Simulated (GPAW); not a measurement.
# Mg2C3: what the settings do to the optical spectrum

Aim: to see which settings the spectrum of Mg2C3 depends on, and what each costs.

Main program and level: GPAW 26.7.0; DFT, RPBE, plane-wave PAW (GPAW data sets), scalar-relativistic, RPA, optical limit.

## 1. The starting structure

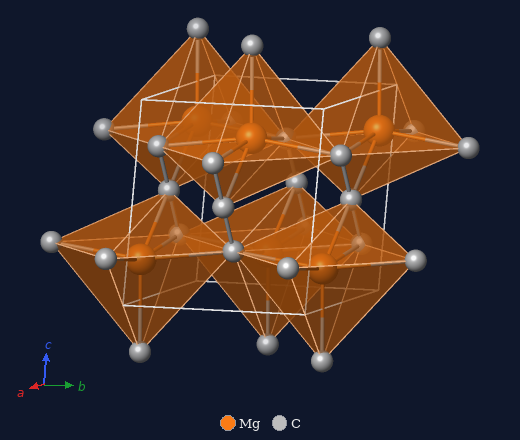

Start, viewed slightly off an axis; magnesium orange, carbon light grey. This picture shows the conventional cell, with its axes. Some periodic images of atoms are drawn too.

## 2. Ground state

The self-consistent density comes first; it also tells whether there is a gap, which decides the occupations and the need for a Drude term.

This step: DFT, RPBE, plane-wave PAW (GPAW data sets), scalar-relativistic, ground state (GPAW 26.7.0).

Input file gs.py:

```python
from ase import Atoms
from ase.dft.bandgap import bandgap
from gpaw import GPAW, PW, FermiDirac

atoms = Atoms(['Mg', 'Mg', 'C', 'C', 'C'],
              cell=[[2.41550000, -2.35000000, 0.00000000],
                    [2.41550000, 2.35000000, 0.00000000],
                    [-1.22707000, 0.00000000, 4.83328000]],
              scaled_positions=[[0.19130000, 0.19130000, 0.79890000],
                                [0.80870000, 0.80870000, 0.20110000],
                                [0.50000000, 0.50000000, 0.50000000],
                                [0.70110000, 0.70110000, 0.73850000],
                                [0.29890000, 0.29890000, 0.26150000]],
              pbc=[True, True, True])
atoms.calc = GPAW(mode=PW(500), xc='RPBE', kpts={'size': (7, 7, 5), 'gamma': True},
                  occupations=FermiDirac(0.05), maxiter=150, txt='gs.txt')
print('energy (eV)', atoms.get_potential_energy())
print('Fermi level (eV)', atoms.calc.get_fermi_level())
print('valence electrons', atoms.calc.get_number_of_electrons())
print('gap (eV)', bandgap(atoms.calc, output=None)[0])
print('direct gap (eV)', bandgap(atoms.calc, direct=True, output=None)[0])
atoms.calc.write('gs.gpw')
```

On the command line:

```console
$ OMP_NUM_THREADS=1 python gs.py
```

Numbers of over 12 decimals in the logs are rounded to 6 here.

What it wrote:

```text
__  _  _
 | _ |_)|_||  |
 |__||  | ||/\| - 26.7.0

Versions:
  Python: 3.12.14
  ASE:    3.29.0
  Numpy:  2.5.5
  Scipy:  1.18.1
  Libxc:  7.0.0

Input parameters:
  mode=PW(ecut=500.0),
  kpts=MonkhorstPack(size=(7, 7, 5), gamma=True),
  maxiter=150,
  occupations=Occupations(name='fermi-dirac', width=0.05, fixmagmom=False),
  xc=XC(name='RPBE')

Diagonalizing LCAO Hamiltonian
Converting LCAO to pw mode

       Mg
[...]
|         22 |        15.489 |     0.000 |
|         23 |        16.561 |     0.000 |

Gap: 1.946 eV
Transition (v -> c):
  (s=0, k=10, n=15, [0.14, 0.00, 0.40]) -> (s=0, k=70, n=16, [0.43, 0.43, 0.20])
Direct/indirect transitions are different
Direct gap: 2.633 eV
Transition at: (s=0, k=56, n=15, [0.43, 0.00, 0.40])

--- standard output ---
energy (eV) -28.062637
Fermi level (eV) 7.134334
valence electrons 32.0
gap (eV) 1.946481
direct gap (eV) 2.632970
[key lines of the parts left out:]
Converged in 10 steps
Free energy:     -28.062637
dipole moment: (0.000002, 0.000000, 0.000003)  # |e|*Ang
```

Elapsed: 37 s, on 1 thread of Arm Neoverse V2, shared host; peak memory 0.2 GiB.

Read-outs, printed or worked out from the files:

| Quantity | Value |
| --- | --- |
| energy | -28.06 eV |
| Fermi energy | 7.134 eV |
| gap on the k-mesh | 1.946 eV |
| direct gap on the mesh | 2.633 eV |
| electrons | 32 |

There is a gap, 1.95 eV on this mesh (points off the mesh can give less), so no carriers' term is needed.

## 3. Bands for the response

At the fixed density, many empty bands are solved on the mesh of the response, since the spectrum sums over them.

This step: DFT, RPBE, plane-wave PAW (GPAW data sets), scalar-relativistic, bands at fixed density (GPAW 26.7.0).

Input file nscf.py:

```python
from ase.dft.bandgap import bandgap
from gpaw import GPAW, FermiDirac

calc = GPAW('gs.gpw').fixed_density(kpts={'size': (8, 8, 6), 'gamma': True}, nbands=43, convergence={'bands': 37},
                                    occupations=FermiDirac(0.001), txt='nscf.txt')
print('gap (eV)', bandgap(calc, output=None)[0])
print('direct gap (eV)', bandgap(calc, direct=True, output=None)[0])
print('top band over the Fermi level (eV)', min(calc.get_eigenvalues(kpt=k)[36] for k in range(len(calc.get_ibz_k_points()))) - calc.get_fermi_level())
calc.write('full.gpw', mode='all')
```

On the command line:

```console
$ OMP_NUM_THREADS=1 python nscf.py
```

What it wrote:

```text
Diagonalizing LCAO Hamiltonian
Converting LCAO to pw mode
convergence criteria:
- Maximum integral of absolute [eigenst]ate change: 4e-08 eV^2 / valence electron
maximum number of iterations: 150

SCF iterations
|iter     |      energy | eigst |  dens |
|iter:   1||             | +3.02 |       |
|iter:   2||             | +2.29 |       |
|iter:   3||             | +1.79 |       |
[...]
|iter:  19||             | -6.75 |       |
|iter:  20||             | -7.22 |       |
|iter:  21||             | -7.72c|       |
SCF steps: 21
  __  _  _
 | _ |_)|_||  |
 |__||  | ||/\| - 26.7.0

Versions:
  Python: 3.12.14
  ASE:    3.29.0
  Numpy:  2.5.5
  Scipy:  1.18.1
  Libxc:  7.0.0

Input parameters:
  mode=PW(ecut=500.0),
  convergence={'bands': 37},
  gpts=array([18, 18, 27]),
  kpts=MonkhorstPack(size=(8, 8, 6), gamma=True),
  maxiter=150,
  nbands=43,
  occupations=Occupations(name='fermi-dirac', width=0.001, fixmagmom=False),
  parallel={},
  xc=XC(name='RPBE')

--- standard output ---
gap (eV) 1.756481
direct gap (eV) 2.448635
top band over the Fermi level (eV) 19.860854
```

Run time: 3.2 min. Hardware: 1 thread; peak memory 0.3 GiB.

Read-outs, printed or worked out from the files:

```
gap on the k-mesh      : 1.756 eV
direct gap on the mesh : 2.449 eV
```

## 4. Dielectric function, RPA

Local fields let the induced charge screen the field inside the cell, which as a rule lowers ε, most along directions where the density is uneven.

This step: DFT, RPBE, plane-wave PAW (GPAW data sets), scalar-relativistic, RPA, optical limit (GPAW 26.7.0).

Input file df.py:

```python
from gpaw.response.df import DielectricFunction

df = DielectricFunction('full.gpw', frequencies={'type': 'nonlinear', 'domega0': 0.03, 'omega2': 8},
                        ecut=50,
                        eta=0.2,
                        nbands=37,
                        txt='df.txt')
for direction in ['x', 'y', 'z']:
    df.get_dielectric_function(xc='RPA', direction=direction, filename=f'df_{direction}.csv')
```

On the command line:

```console
$ OMP_NUM_THREADS=1 python df.py
```

What it wrote:

```text
Using integrator: PointIntegrator
NonLinearFrequencyDescriptor(from 0.000 to 100.485 eV, 541 points)
Nonperiodic BCs:  [False False False]
Using integrator: PointIntegrator
NonLinearFrequencyDescriptor(from 0.000 to 100.485 eV, 541 points)
Nonperiodic BCs:  [False False False]

Calculating chi0 body with:
    Ground state adapter containing:
    Number of spins: 1
    Number of kpoints: 384
    Number of irreducible kpoints: 114
    Number of completely occupied states: 16
    Number of partially occupied states: 16

    Linear response parametrization:
    q_c: [0.0, 0.0, 0.0]
[...]
Calculating chi0 optical extensions with:
    Ground state adapter containing:
    Number of spins: 1
    Number of kpoints: 384
    Number of irreducible kpoints: 114
    Number of completely occupied states: 16
    Number of partially occupied states: 16

    Linear response parametrization:
    Number of frequency points: 541
    Planewave cutoff: 50.0
    Number of bands: 37
    Number of planewaves: 39
    Broadening (eta): 0.2
Integrating chi0 head and wings.

Symmetries of q_c:
    Direct symmetries (Uq -> q): 4
    Indirect symmetries (TUq -> q): 0
In total 4 allowed symmetries.

114 groups of equivalent kpoints. 70.3125% reduction.

Integral kind: spectral function wings
```

Elapsed: 18 s, on 1 thread; peak memory 0.25 GiB.

Read-outs, printed or worked out from the files:

* electronic dielectric constant ε∞, mean over x, y and z (by symmetry where fewer were run): 6.750

Sum at mesh points, not converged in k; values under the direct gap are tails of Lorentzian lines. Table of Im ε by photon energy; read off at these points:

| photon energy (eV) | E ∥ x | E ∥ y | E ∥ z |
| --- | --- | --- | --- |
| 0.0 | 0 | 0 | 0 |
| 1.0 | 0.105 | 0.0680 | 0.211 |
| 2.0 | 0.378 | 0.228 | 0.830 |
| 3.0 | 3.46 | 1.98 | 8.10 |
| 3.6 | 6.04 | 4.95 | 16.0 |
| 4.0 | 6.78 | 4.87 | 13.8 |
| 4.4 | 8.24 | 4.73 | 11.1 |
| 5.0 | 7.06 | 3.23 | 7.48 |
| 6.0 | 3.91 | 2.06 | 6.04 |
| 7.0 | 3.56 | 3.64 | 5.31 |
| 7.7 | 3.84 | 4.75 | 3.96 |
| 8.0 | 4.31 | 4.58 | 3.49 |
| 9.0 | 4.59 | 3.97 | 2.31 |
| 9.3 | 4.62 | 3.83 | 2.21 |
| 10.0 | 4.29 | 3.69 | 3.07 |
| 11.0 | 2.63 | 3.66 | 2.72 |
| 12.0 | 1.83 | 3.12 | 1.85 |
| 13.0 | 1.48 | 2.51 | 1.56 |
| 14.0 | 1.28 | 1.49 | 1.26 |

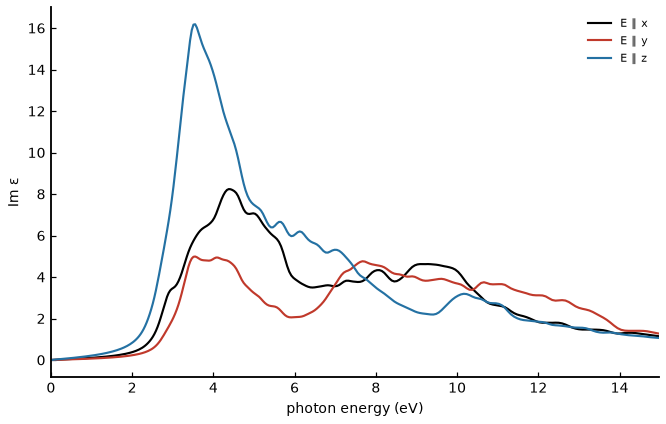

Im ε against photon energy.

## 5. Coarser mesh, 6×6×4

A change of the response mesh tests the sum over the zone.

This step: DFT, RPBE, plane-wave PAW (GPAW data sets), scalar-relativistic, bands at fixed density (GPAW 26.7.0).

nscf.py: that of step 3 with these lines changed.

```diff
@@ -3,3 +3,3 @@
 
-calc = GPAW('gs.gpw').fixed_density(kpts={'size': (8, 8, 6), 'gamma': True}, nbands=43, convergence={'bands': 37},
+calc = GPAW('gs.gpw').fixed_density(kpts={'size': (6, 6, 4), 'gamma': True}, nbands=43, convergence={'bands': 37},
                                     occupations=FermiDirac(0.001), txt='nscf.txt')
```

On the command line:

```console
$ OMP_NUM_THREADS=1 python nscf.py
```

What it wrote:

```text
Diagonalizing LCAO Hamiltonian
Converting LCAO to pw mode
convergence criteria:
- Maximum integral of absolute [eigenst]ate change: 4e-08 eV^2 / valence electron
maximum number of iterations: 150

SCF iterations
|iter     |      energy | eigst |  dens |
|iter:   1||             | +3.02 |       |
|iter:   2||             | +2.29 |       |
|iter:   3||             | +1.77 |       |
[...]
|iter:  18||             | -6.82 |       |
|iter:  19||             | -7.33 |       |
|iter:  20||             | -7.98c|       |
SCF steps: 20
  __  _  _
 | _ |_)|_||  |
 |__||  | ||/\| - 26.7.0

Versions:
  Python: 3.12.14
  ASE:    3.29.0
  Numpy:  2.5.5
  Scipy:  1.18.1
  Libxc:  7.0.0

Input parameters:
  mode=PW(ecut=500.0),
  convergence={'bands': 37},
  gpts=array([18, 18, 27]),
  kpts=MonkhorstPack(size=(6, 6, 4), gamma=True),
  maxiter=150,
  nbands=43,
  occupations=Occupations(name='fermi-dirac', width=0.001, fixmagmom=False),
  parallel={},
  xc=XC(name='RPBE')

--- standard output ---
gap (eV) 1.756481
direct gap (eV) 2.448635
top band over the Fermi level (eV) 20.135039
```

The job ended after 79 s (1 thread; peak memory 0.21 GiB).

Against step 3 (now k-mesh 6×6×4), the gap on the k-mesh stays at 1.76 eV.

## 6. Dielectric function on the coarser mesh, 6×6×4

This step: DFT, RPBE, plane-wave PAW (GPAW data sets), scalar-relativistic, RPA, optical limit (GPAW 26.7.0).

df.py: that of step 4 with these lines changed.

```diff
@@ -7,3 +7,3 @@
                         txt='df.txt')
-for direction in ['x', 'y', 'z']:
+for direction in ['x']:
     df.get_dielectric_function(xc='RPA', direction=direction, filename=f'df_{direction}.csv')
```

On the command line:

```console
$ OMP_NUM_THREADS=1 python df.py
```

What it wrote:

```text
Using integrator: PointIntegrator
NonLinearFrequencyDescriptor(from 0.000 to 100.485 eV, 541 points)
Nonperiodic BCs:  [False False False]
Using integrator: PointIntegrator
NonLinearFrequencyDescriptor(from 0.000 to 100.485 eV, 541 points)
Nonperiodic BCs:  [False False False]

Calculating chi0 body with:
    Ground state adapter containing:
    Number of spins: 1
    Number of kpoints: 144
    Number of irreducible kpoints: 47
    Number of completely occupied states: 16
    Number of partially occupied states: 16

    Linear response parametrization:
    q_c: [0.0, 0.0, 0.0]
[...]
Calculating chi0 optical extensions with:
    Ground state adapter containing:
    Number of spins: 1
    Number of kpoints: 144
    Number of irreducible kpoints: 47
    Number of completely occupied states: 16
    Number of partially occupied states: 16

    Linear response parametrization:
    Number of frequency points: 541
    Planewave cutoff: 50.0
    Number of bands: 37
    Number of planewaves: 39
    Broadening (eta): 0.2
Integrating chi0 head and wings.

Symmetries of q_c:
    Direct symmetries (Uq -> q): 4
    Indirect symmetries (TUq -> q): 0
In total 4 allowed symmetries.

47 groups of equivalent kpoints. 67.361111% reduction.

Integral kind: spectral function wings
```

The job ended after 8.5 s (1 thread; peak memory 0.24 GiB).

Numbers from this step:

- electronic dielectric constant ε∞ along x: 6.116

The sum runs over mesh points 0.32 Å⁻¹ apart with no interpolation, so peaks are partly noise of the mesh, and static values can be far off.

The runs together. The Im ε by photon energy; read off at these points:

| photon energy (eV) | base run | dielectric function on the coarser mesh, 6×6×4 |
| --- | --- | --- |
| 0.0 | 0 | 0 |
| 1.0 | 0.105 | 0.0975 |
| 2.0 | 0.378 | 0.362 |
| 3.0 | 3.46 | 2.41 |
| 4.0 | 6.78 | 7.12 |
| 4.4 | 8.24 | 6.50 |
| 5.0 | 7.06 | 8.70 |
| 6.0 | 3.91 | 3.62 |
| 7.0 | 3.56 | 3.99 |
| 8.0 | 4.31 | 4.20 |
| 9.0 | 4.59 | 4.13 |
| 9.3 | 4.62 | 4.19 |
| 10.0 | 4.29 | 4.14 |
| 11.0 | 2.63 | 2.42 |
| 12.0 | 1.83 | 2.01 |
| 13.0 | 1.48 | 1.51 |
| 14.0 | 1.28 | 1.47 |

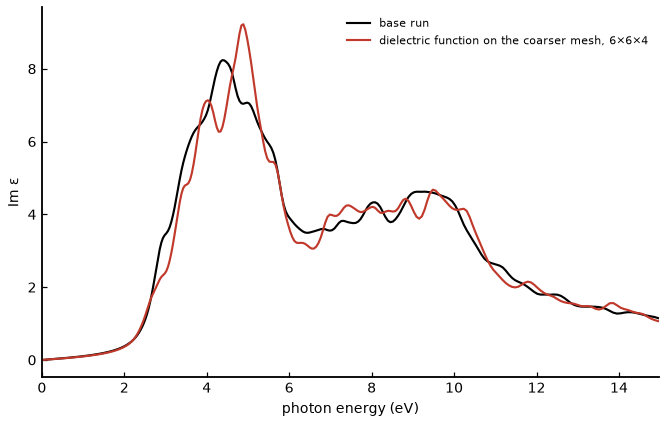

Im ε against photon energy.

ε∞ along x goes from 6.29 to 6.12, in 42 % of the base run's time with the bands' step included (this step alone took 8.5 s, against 18 s). The two runs hold different numbers of directions, so their times don't compare closely.

## 7. Outcome

```yaml
electronic_dielectric_constant_eps_infinity_mean_over_x_y_and_z_by_symmetry_where_fewer_were_run_rpa: 6.75
```

**Reading.** ε∞ moves in “dielectric function on the coarser mesh, 6×6×4, E ∥ x” (-3 %). On the mesh the gap is 1.76 eV and the least direct gap 2.45 eV, so on this mesh the band edges lie at different points. Excitons and phonon-assisted transitions are missing; RPBE gaps are as a rule too small, which pulls the onset down and ε∞ up. In the base run the sum runs over mesh points 0.24 Å⁻¹ apart with no interpolation, so peaks are partly noise of the mesh and static values carry its error.

[Machine, clock and banner lines and Python warnings are left out of the logs.]

[Logs are printed without paths, hosts, clocks, repeated set-up lines and the standing remarks that a program may print on its own settings, such as how far it seeks lower states.]

[Hosts, paths, dates, database ids (printed as entryN), source tags and the programs' standing remarks are cut or masked in the printed files.]
